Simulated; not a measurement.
# Charge state 0 of O_i (4-fold void) in SnO2 (P4_2/mnm)

Aim: the structure, spin and electronic states of O_i (4-fold void) in SnO2 (P4_2/mnm) with charge 0. The model is a cell of 72 host atoms with 1 O put in.

Method: plane-wave PAW DFT, r2SCAN; relaxation and single points of a defect supercell.

## (1) Starting point

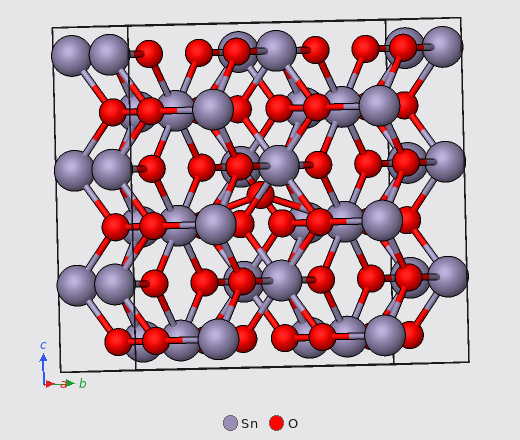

The starting structure, seen slightly off an axis (tin purple, oxygen red). Some periodic images of atoms are drawn too.

The cell holds 73 atoms: 24 Sn and 49 O. Its edges and angles: a = 9.516 Å, b = 9.516 Å, c = 9.602 Å, α = 90.0°, β = 90.0°, γ = 90.0°. It derives from SnO2 (space group P4_2/mnm). Nearest the centre at fractional (0.000, 0.250, 0.750): O73 at 0.00 Å, O17 at 1.90 Å, O15 at 1.90 Å, O54 at 1.90 Å, O52 at 1.90 Å, Sn32 at 2.51 Å, Sn14 at 2.51 Å, Sn49 at 2.51 Å.

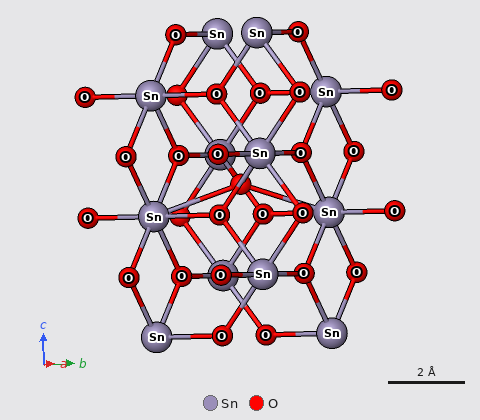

The atoms within 5 Å of the centre.

Screening for the image-charge correction: ε∞ = (4.60, 4.60, 4.91), ε0 = (13.48, 13.48, 10.42), from a response run on this crystal (DFPT, PBEsol) at that run's own cell.

The cell's shortest repeat is 9.5 Å.

Spin is on, and the cell's moment is fixed at 2 μB.

## (2) Geometry, r2SCAN

Each atom starts 0.05 Å or so off its site in a random direction: a symmetric start keeps its symmetry, and would miss off-centre moves and Jahn–Teller distortions. Forces are taken at one point at (¼, ¼, ¼). The moment is locked at 2 μB to get this spin state; other moments, where tried, are runs of their own.

File q0_M2.relax/input.yaml:

```yaml
crystal:
  lattice:
    - [9.51550307, 0.0, 0.0]
    - [0.0, 9.51550307, 0.0]
    - [0.0, 0.0, 9.60204439]
  atoms:
    - { symbol: Sn, position: [0.25, 0.25, 0.16666667] }
    - { symbol: Sn, position: [0.0, 0.0, 0.0] }
    - { symbol: O, position: [0.09702862, 0.40297138, 0.16666667] }
    - { symbol: O, position: [0.40297138, 0.09702862, 0.16666667] }
    - { symbol: O, position: [0.15297138, 0.15297138, 0.0] }
    - { symbol: O, position: [0.34702862, 0.34702862, 0.0] }
    - { symbol: Sn, position: [0.25, 0.25, 0.5] }
    - { symbol: Sn, position: [0.0, 0.0, 0.33333333] }
    - { symbol: O, position: [0.09702862, 0.40297138, 0.5] }
    - { symbol: O, position: [0.40297138, 0.09702862, 0.5] }
    - { symbol: O, position: [0.15297138, 0.15297138, 0.33333333] }
    - { symbol: O, position: [0.34702862, 0.34702862, 0.33333333] }
    - { symbol: Sn, position: [0.25, 0.25, 0.83333333] }
    - { symbol: Sn, position: [0.0, 0.0, 0.66666667] }
    - { symbol: O, position: [0.09702862, 0.40297138, 0.83333333] }
    - { symbol: O, position: [0.40297138, 0.09702862, 0.83333333] }
    - { symbol: O, position: [0.15297138, 0.15297138, 0.66666667] }
    - { symbol: O, position: [0.34702862, 0.34702862, 0.66666667] }
    - { symbol: Sn, position: [0.25, 0.75, 0.16666667] }
    - { symbol: Sn, position: [0.0, 0.5, 0.0] }
    - { symbol: O, position: [0.09702862, 0.90297138, 0.16666667] }
    - { symbol: O, position: [0.40297138, 0.59702862, 0.16666667] }
    - { symbol: O, position: [0.15297138, 0.65297138, 0.0] }
    - { symbol: O, position: [0.34702862, 0.84702862, 0.0] }
    - { symbol: Sn, position: [0.25, 0.75, 0.5] }
    - { symbol: Sn, position: [0.0, 0.5, 0.33333333] }
    - { symbol: O, position: [0.09702862, 0.90297138, 0.5] }
    - { symbol: O, position: [0.40297138, 0.59702862, 0.5] }
    - { symbol: O, position: [0.15297138, 0.65297138, 0.33333333] }
    - { symbol: O, position: [0.34702862, 0.84702862, 0.33333333] }
    - { symbol: Sn, position: [0.25, 0.75, 0.83333333] }
    - { symbol: Sn, position: [0.0, 0.5, 0.66666667] }
    - { symbol: O, position: [0.09702862, 0.90297138, 0.83333333] }
    - { symbol: O, position: [0.40297138, 0.59702862, 0.83333333] }
    - { symbol: O, position: [0.15297138, 0.65297138, 0.66666667] }
    - { symbol: O, position: [0.34702862, 0.84702862, 0.66666667] }
    - { symbol: Sn, position: [0.75, 0.25, 0.16666667] }
    - { symbol: Sn, position: [0.5, 0.0, 0.0] }
    - { symbol: O, position: [0.59702862, 0.40297138, 0.16666667] }
    - { symbol: O, position: [0.90297138, 0.09702862, 0.16666667] }
    - { symbol: O, position: [0.65297138, 0.15297138, 0.0] }
    - { symbol: O, position: [0.84702862, 0.34702862, 0.0] }
    - { symbol: Sn, position: [0.75, 0.25, 0.5] }
    - { symbol: Sn, position: [0.5, 0.0, 0.33333333] }
    - { symbol: O, position: [0.59702862, 0.40297138, 0.5] }
    - { symbol: O, position: [0.90297138, 0.09702862, 0.5] }
    - { symbol: O, position: [0.65297138, 0.15297138, 0.33333333] }
    - { symbol: O, position: [0.84702862, 0.34702862, 0.33333333] }
    - { symbol: Sn, position: [0.75, 0.25, 0.83333333] }
    - { symbol: Sn, position: [0.5, 0.0, 0.66666667] }
    - { symbol: O, position: [0.59702862, 0.40297138, 0.83333333] }
    - { symbol: O, position: [0.90297138, 0.09702862, 0.83333333] }
    - { symbol: O, position: [0.65297138, 0.15297138, 0.66666667] }
    - { symbol: O, position: [0.84702862, 0.34702862, 0.66666667] }
    - { symbol: Sn, position: [0.75, 0.75, 0.16666667] }
    - { symbol: Sn, position: [0.5, 0.5, 0.0] }
    - { symbol: O, position: [0.59702862, 0.90297138, 0.16666667] }
    - { symbol: O, position: [0.90297138, 0.59702862, 0.16666667] }
    - { symbol: O, position: [0.65297138, 0.65297138, 0.0] }
    - { symbol: O, position: [0.84702862, 0.84702862, 0.0] }
    - { symbol: Sn, position: [0.75, 0.75, 0.5] }
    - { symbol: Sn, position: [0.5, 0.5, 0.33333333] }
    - { symbol: O, position: [0.59702862, 0.90297138, 0.5] }
    - { symbol: O, position: [0.90297138, 0.59702862, 0.5] }
    - { symbol: O, position: [0.65297138, 0.65297138, 0.33333333] }
    - { symbol: O, position: [0.84702862, 0.84702862, 0.33333333] }
    - { symbol: Sn, position: [0.75, 0.75, 0.83333333] }
    - { symbol: Sn, position: [0.5, 0.5, 0.66666667] }
    - { symbol: O, position: [0.59702862, 0.90297138, 0.83333333] }
    - { symbol: O, position: [0.90297138, 0.59702862, 0.83333333] }
    - { symbol: O, position: [0.65297138, 0.65297138, 0.66666667] }
    - { symbol: O, position: [0.84702862, 0.84702862, 0.66666667] }
    - { symbol: O, position: [0.0, 0.25, 0.75] }
  host:
    repeats: [2, 2, 3]
    atoms:
      - { symbol: Sn, position: [0.5, 0.5, 0.5] }
      - { symbol: Sn, position: [0.0, 0.0, 0.0] }
      - { symbol: O, position: [0.19405723, 0.80594277, 0.5] }
      - { symbol: O, position: [0.80594277, 0.19405723, 0.5] }
      - { symbol: O, position: [0.30594277, 0.30594277, 0.0] }
      - { symbol: O, position: [0.69405723, 0.69405723, 0.0] }
basis:
  ecutwfc: 500
  xc_grid: 2
hamiltonian:
  xc: r2scan
  pseudopotentials: { kind: paw, paw: { folder: soft_1 } }
kpoints:
  mp_grid: { grid: [1, 1, 1], shift: [0.25, 0.25, 0.25] }
magnetization:
  spin_polarized: true
  initial_magnetization: 2
  spin_locking: { lock_magnetization: hard }
scf:
  occupations: { method: fixed }
  max_iter: 80
output:
  forces: true
  charged_corrections:
    epsilon: [4.6, 4.6, 4.91]
    static_epsilon: [13.48, 13.48, 10.42]
    defect_position: [0.0, 0.25, 0.75]
relax:
  f_tol: 0.02
  max_steps: 80
  random_displacement: { amplitude: 0.05, seed: 4457 }
checkpoint:
  write: "../q0_M2.relax.run"
  compress: false
  write_wavefunctions: true
  write_every: 100000
```

Run with:

```bash
$ dft run input.yaml --threads 4 --pin off --max-ram 15073MiB --backend cpu --events-out ev --progress --plain --runs-dir out
```

Numbers of over 12 decimals in the logs are rounded to 6 here.

The program printed:

```text
[... repeated set-up lines and file paths are left out, and long positions are rounded to six places ...]
Warning: This run holds its total moment fixed (magnetization.spin_locking.lock_magnetization: hard) and mixes its density by anderson or broyden (scf.mixing.algorithm, typed or taken by auto). [...]
Engine: dft, aarch64-unknown-linux-gnu
Pseudopotentials: kind: paw
Pseudopotential: Sn, paw, valence charge 14, recommended cutoff 500 eV (meta_gga), soft_1/Sn.paw
Pseudopotential: O, paw, valence charge 6, recommended cutoff 500 eV (meta_gga), soft_1/O.paw
Functional definition: r2SCAN
  parameter k0 = 0.174
  parameter k1 = 0.065
  parameter a1 = 4.9479
  exchange = r2scan_x(k0 = k0, k1 = k1, a1 = a1)
  correlation = r2scan_c
Crystal: 73 atoms, lattice volume = 869.415 Å³
Basis set: ecut = 500 eV, 22119 PW (Γ), exchange–correlation on 144×144×144 points (8 copies of the dense FFT grid, shifted against one another)
Bands: 389, of which v1, the nominal top of the filled ones, is band 315 counted from 1 (314 counted from 0)
Symmetry: 1 space group operations
k-points: 1
Non-local potential: Sn, projectors of the file, l = 0: 2, l = 1: 2, l = 2: 2, l = 3: 1
Non-local potential: O, projectors of the file, l = 0: 2, l = 1: 2, l = 2: 1
PAW form: soft (Blöchl's): semilocal exchange-correlation on the pseudo side does not see the compensation charge
PAW frozen core: Sn, regenerated for the run's functional (the file was generated under x = pbe(κ = 0.804, μ = 0.219515), c = pbe(β = 0.066725))
PAW frozen core: O, regenerated for the run's functional (the file was generated under x = pbe(κ = 0.804, μ = 0.219515), c = pbe(β = 0.066725))
PAW one-centre angular grid: Sn, 590 points (default); XC on 160 Gauss nodes
PAW one-centre angular grid: O, 302 points (default); XC on 160 Gauss nodes
Initial density: superposition of atomic densities (chi_scale 0.1, normalization cell, long waves kept (reshape's long-wave potential 0.26 eV rms))
Starting moments: Σ|m| = 2 μB on 73 of 73 sites
Initial wavefunctions: pseudopotential atomic-orbital guess
Functional: x = r2scan, c = r2scan; τ floored in thin density (d = 2e-4 eV/Å³)
SCF iter   1: F=—  HF=-172793.705162 eV  |F-HF|=—  |Δ(HF+E_count)|=         —  Δρ=5.39e-2 (↑4.54e-2 ↓5.39e-2)  dr2=1.04e2  dr2_τ=1.93e0  dr2_m=7.23e-1  M=2.000 μB ∫|m|=2.027 μB  β_m=1.20  ethr=3.10e-3  ⟨swp⟩=4.0  Hψ=2502  notcnv=0  defer=140
preconditioner: auto → Resta (q_TF=auto, 2.586 Å⁻¹)  ε∞=3.2  [insulator: Δε(μ)=0.117 eV  Ē_g=21.096 eV  n_scr=250 (ndim 8)  ℏωp=31.6 eV  f_vac=0.000  ε∞_Penn≈3.2]
spin=Collinear: Resta preconditioning applied to the charge; magnetization (m = ρ↑ − ρ↓) channel mixes plain (no charge-response kernel on spin).
SCF iter   2: F=—  HF=-172787.702103 eV  |F-HF|=—  |Δ(HF+E_count)|=    6.00e0  Δρ=3.54e-2 (↑3.54e-2 ↓3.29e-2)  dr2=2.90e1  dr2_τ=7.65e-1  dr2_m=8.54e-1  M=2.000 μB ∫|m|=2.189 μB  β_m=1.20  ethr=3.10e-3  ⟨swp⟩=3.5  Hψ=1489  notcnv=0  defer=142  κ⁻¹=1.0e0(r=1)
SCF iter   3: F=—  HF=-172786.784514 eV  |F-HF|=—  |Δ(HF+E_count)|=   9.18e-1  Δρ=2.37e-2 (↑2.37e-2 ↓2.25e-2)  dr2=1.24e1  dr2_τ=1.05e-1  dr2_m=2.02e-1  M=2.000 μB ∫|m|=2.224 μB  β_m=1.20  ethr=3.10e-3  ⟨swp⟩=2.5  Hψ=1362  notcnv=0  defer=143  κ⁻¹=3.1e-2(r=2)
SCF iter   4: F=—  HF=-172787.090073 eV  |F-HF|=—  |Δ(HF+E_count)|=   3.06e-1  Δρ=1.28e-2 (↑1.28e-2 ↓1.11e-2)  dr2=2.65e0  dr2_τ=4.44e-2  dr2_m=8.11e-2  M=2.000 μB ∫|m|=2.213 μB  β_m=1.20  ethr=1.96e-3  ⟨swp⟩=2.5  Hψ=1198  notcnv=0  defer=140  κ⁻¹=1.0e-2(r=3)
SCF iter   5: F=—  HF=-172787.679246 eV  |F-HF|=—  |Δ(HF+E_count)|=   5.89e-1  Δρ=6.74e-3 (↑6.74e-3 ↓6.22e-3)  dr2=7.16e-1  dr2_τ=1.62e-2  dr2_m=1.09e-2  M=2.000 μB ∫|m|=2.203 μB  β_m=1.20  ethr=4.21e-4  ⟨swp⟩=2.0  Hψ=1195  notcnv=0  defer=139  κ⁻¹=3.1e-3(r=4)
SCF iter   6: F=—  HF=-172787.842274 eV  |F-HF|=—  |Δ(HF+E_count)|=   1.63e-1  Δρ=2.56e-3 (↑2.46e-3 ↓2.56e-3)  dr2=9.44e-2  dr2_τ=3.00e-3  dr2_m=1.93e-3  M=2.000 μB ∫|m|=2.167 μB  β_m=1.20  ethr=1.14e-4  ⟨swp⟩=2.5  Hψ=989  notcnv=0  defer=144  κ⁻¹=5.8e-4(r=5)
SCF iter   7: F=—  HF=-172787.875917 eV  |F-HF|=—  |Δ(HF+E_count)|=   3.36e-2  Δρ=1.01e-3 (↑1.01e-3 ↓8.78e-4)  dr2=1.63e-2  dr2_τ=4.50e-4  dr2_m=6.53e-4  M=2.000 μB ∫|m|=2.161 μB  β_m=1.20  ethr=1.50e-5  ⟨swp⟩=2.0  Hψ=1142  notcnv=0  defer=144  κ⁻¹=8.9e-5(r=6)
SCF iter   8: F=—  HF=-172787.881668 eV  |F-HF|=—  |Δ(HF+E_count)|=   5.75e-3  Δρ=5.31e-4 (↑5.17e-4 ↓5.31e-4)  dr2=4.50e-3  dr2_τ=1.08e-4  dr2_m=2.71e-5  M=2.000 μB ∫|m|=2.161 μB  β_m=1.20  ethr=2.59e-6  ⟨swp⟩=2.5  Hψ=987  notcnv=0  defer=144  κ⁻¹=1.2e-5(r=7)
SCF iter   9: F=—  HF=-172787.885137 eV  |F-HF|=—  |Δ(HF+E_count)|=   3.47e-3  Δρ=2.05e-4 (↑1.93e-4 ↓2.05e-4)  dr2=5.99e-4  dr2_τ=1.51e-5  dr2_m=1.13e-5  M=2.000 μB ∫|m|=2.160 μB  β_m=1.20  ethr=7.15e-7  ⟨swp⟩=2.0  Hψ=1159  notcnv=0  defer=144  κ⁻¹=3.0e-6(r=8)
SCF iter  10: F=—  HF=-172787.885471 eV  |F-HF|=—  |Δ(HF+E_count)|=   3.34e-4  Δρ=9.13e-5 (↑8.90e-5 ↓9.13e-5)  dr2=1.92e-4  dr2_τ=3.05e-6  dr2_m=2.87e-6  M=2.000 μB ∫|m|=2.160 μB  β_m=1.20  ethr=9.51e-8  ⟨swp⟩=2.0  Hψ=1104  notcnv=0  defer=144  κ⁻¹=4.6e-6(r=8)
[...]
relax step   6: F+E_penalty+E_count = -172792.69908864 eV  Δ(F+E_penalty+E_count) = -4.166e-2 eV  max|allowed force component| = 1.223e-1 eV/Å  Δτ_max = 0.0637 Å  (12 SCF iters, accepted)
relax step   7: F+E_penalty+E_count = -172792.69279920 eV  Δ(F+E_penalty+E_count) = +6.289e-3 eV  max|allowed force component| = 3.262e-1 eV/Å  Δτ_max = 0.1000 Å  (9 SCF iters, dr2 threshold 3.04e-6 eV, rejected (line search))
relax step   8: F+E_penalty+E_count = -172792.70314024 eV  Δ(F+E_penalty+E_count) = -4.052e-3 eV  max|allowed force component| = 3.153e-2 eV/Å  Δτ_max = 0.0488 Å  (11 SCF iters, accepted)
relax step   9: F+E_penalty+E_count = -172792.70332866 eV  Δ(F+E_penalty+E_count) = -1.884e-4 eV  max|allowed force component| = 2.358e-2 eV/Å  Δτ_max = 0.0063 Å  (8 SCF iters, accepted)
[...]
relax step  10: F+E_penalty+E_count = -172792.70343798 eV  Δ(F+E_penalty+E_count) = -1.093e-4 eV  max|allowed force component| = 1.700e-2 eV/Å  Δτ_max = 0.0112 Å  (8 SCF iters, accepted)
NSCF: frozen V_eff on 1 k-points
the band table was solved once a step of the walk had ended and its energy, with any forces and stress, was formed, with the checks that follow a solve (3349 applications of the Hamiltonian). They found nothing against the state; [...]
iter 1 solved again at ethr=9.15e-12 eV; its pass at ethr=3.10e-3 eV (dr2=5.76e-8 eV) is discarded
SCF iter   1: F=—  HF=-172792.703438 eV  |F-HF|=—  |Δ(HF+E_count)|=         —  Δρ=2.17e-6 (↑1.69e-6 ↓2.17e-6)  dr2=5.74e-8  dr2_τ=2.48e-9  dr2_m=4.56e-9  M=2.000 μB ∫|m|=2.300 μB  β_m=1.20  ethr=9.15e-12  ⟨swp⟩=1.0  Hψ=2164  notcnv=0
SCF iter   2: F=-172792.703438 eV  HF=-172792.703438 eV  |F-HF|=3.07e-8  |Δ(HF+E_count)|=   3.30e-8  Δρ=1.29e-6 (↑1.27e-6 ↓1.29e-6)  dr2=2.93e-8  dr2_τ=6.82e-10  dr2_m=6.74e-11  M=2.000 μB ∫|m|=2.300 μB  ethr=9.11e-12  ⟨swp⟩=3.0  Hψ=1758  notcnv=0
SCF 11 converged in 2 iterations: F = -172792.703438 eV  dr2 = 2.93e-8
NSCF: frozen V_eff on 1 k-points
the band table was solved once a step of the walk had ended and its energy, with any forces and stress, was formed, with the checks that follow a solve (2455 applications of the Hamiltonian). They found nothing against the state; [...]
SCF converged after 2 iterations
Stability not checked: this state was not tested for a lower state beside it, because the mixer in use, unlike msr1, does not test its closes by its own steps (another_mixer; see scf.mixing.algorithm and scf.lower_state_search)
Magnetization: 2.0000 μB (316.0000 up, 314.0000 down)
Absolute magnetization: 2.3042 μB (∫|ρ↑−ρ↓|, with the PAW one-centre terms)
Spin contamination: 0.0189 ħ² per cell (⟨S²⟩ above its minimum at these occupations)
Per-site moments (μB) at R_I (Å): [(7.16949028189298e-6, 0.848681), (-0.000155737, 0.845776), (-0.000806573, 0.848681), [... 70 left out ...]
Free energy (F): -172792.703438 eV
Harris-Foulkes:  -172792.703438 eV  (|F-HF|=3.07e-8)
Internal energy: -172792.703438 eV  (E = F + TS)
E sigma→0 (E₀):  -172792.703438 eV
Fermi energy:    9.061514 (↑ 8.931877, ↓ 9.061514) eV
--- Per-component energies (eV) ---
  E_band       = -1864.117959
  E_kinetic    = 12425.417831
  E_local      = -38128.819920  (includes V_loc(G=0)·N_el)
  E_nonlocal   = 6028.683825
  E_hartree    = 17388.107238
  E_xc         = -6224.937282
  E_vxc        = -7011.235721  (∫ρ·V_xc dr)
  E_paw        = -113686.683213  (= ΣΔE_a)
  E_vpaw       = -10393.811795  (= ΣTr[D̂ρ^β])
  E_aug_tail   = 0.015198  (compensation charges beyond the density's cutoff)
  E_vtau       = 439.417654  (kinetic-family band-sum trace: ∫τ·v_τ [+ j·A + Jᵃ·Aᵃ] dr)
  E_ewald      = -50610.569708
  E_core_change = 16.082594  (= ΣΔE_core)
  E_smearing   = -0.000000  (= −TS)
  E_closure    = -0.000000  (closes the sum)
  Σ components = -172792.703438   (vs F -172792.703438, Δ=0.00e0)
--- Forces (eV/Å), atoms counted from 1 ---
  atom   1  Sn     0.00109730    -0.00440283     0.00011979
  atom   2  Sn     0.00127394     0.00055641    -0.00214080
  [... 10 atoms left out ...]
  atom  13  Sn    -0.00984735     0.00050078    -0.00413473
  atom  14  Sn     0.00006337     0.01698440     0.00368506
  atom  15  O     -0.00174550     0.00321581    -0.00059710
  [... 1 atom left out ...]
  atom  17  O      0.00734158    -0.00086679    -0.00071911
  [... 14 atoms left out ...]
  atom  32  Sn     0.00697510     0.00144156     0.01383963
  [... 9 atoms left out ...]
  atom  42  O     -0.00079295    -0.00134230    -0.00397725
  [... 6 atoms left out ...]
  atom  49  Sn     0.01196303     0.00033780    -0.00208287
  [... 2 atoms left out ...]
  atom  52  O      0.00835631     0.00551035     0.00175584
  [... 1 atom left out ...]
  atom  54  O      0.00221833     0.00528370     0.00286949
  [... 18 atoms left out ...]
  atom  73  O     -0.01205286    -0.00592717     0.00398359
  max |Σ_I F_I| component: 2.21e-3 eV/Å
--- Band table (eV) ---
  k-point 0 ↑: bands = ["-12.6356", "-12.6185", "-12.5852", "-12.5399", [... 381 left out ...] "20.9669", "21.0288", "21.0461", "21.1500"]
  k-point 0 ↓: bands = ["-12.6213", "-12.6063", "-12.5713", "-12.5123", [... 381 left out ...] "20.9787", "21.0422", "21.0685", "21.1625"]
--- Relaxed structure (10 steps of the walk, 8 accepted, 0 SCFs on fresh bases) ---
  F+E_penalty+E_count = -172792.70343798 eV   max|allowed force component| = 1.700e-2 eV/Å
  atoms:
    - { symbol: Sn, position: [0.249637, 0.247995, 0.165836] }
    - { symbol: Sn, position: [0.000942, -0.004828, 0.002255] }
    [... 10 atoms left out ...]
    - { symbol: Sn, position: [0.254132, 0.247948, 0.832296] }
    - { symbol: Sn, position: [0.002393, -0.002449, 0.668189] }
    - { symbol: O, position: [0.117975, 0.422021, 0.836600] }
    [... 1 atom left out ...]
    - { symbol: O, position: [0.169653, 0.137648, 0.665933] }
    [... 14 atoms left out ...]
    - { symbol: Sn, position: [0.000839, 0.504180, 0.665560] }
    [... 9 atoms left out ...]
    - { symbol: O, position: [0.845138, 0.351762, 0.004694] }
    [... 6 atoms left out ...]
    - { symbol: Sn, position: [0.752435, 0.252568, 0.834940] }
    [... 2 atoms left out ...]
    - { symbol: O, position: [0.883149, 0.068131, 0.836930] }
    [... 1 atom left out ...]
    - { symbol: O, position: [0.817877, 0.380309, 0.650776] }
    [... 18 atoms left out ...]
    - { symbol: O, position: [-0.034596, 0.270919, 0.768404] }
```

It took 11 min on 4 threads of Arm Neoverse V2, shared host; peak memory 4.9 GiB.

(Part 1 of 2 ends here.)

[Logs are printed without paths, hosts, clocks, repeated set-up lines and the standing remarks that a program may print on its own settings, such as how far it seeks lower states.]

[Hosts, paths, dates, database ids (printed as entryN), source tags and the programs' standing remarks are cut or masked in the printed files.]

[A defect's name tells the site on which it was built; relaxed atoms can leave that site.]

[For some hosts the program warned that the k-mesh of the response run may be too coarse for force constants and the static dielectric constant; such warnings are not shown here.]
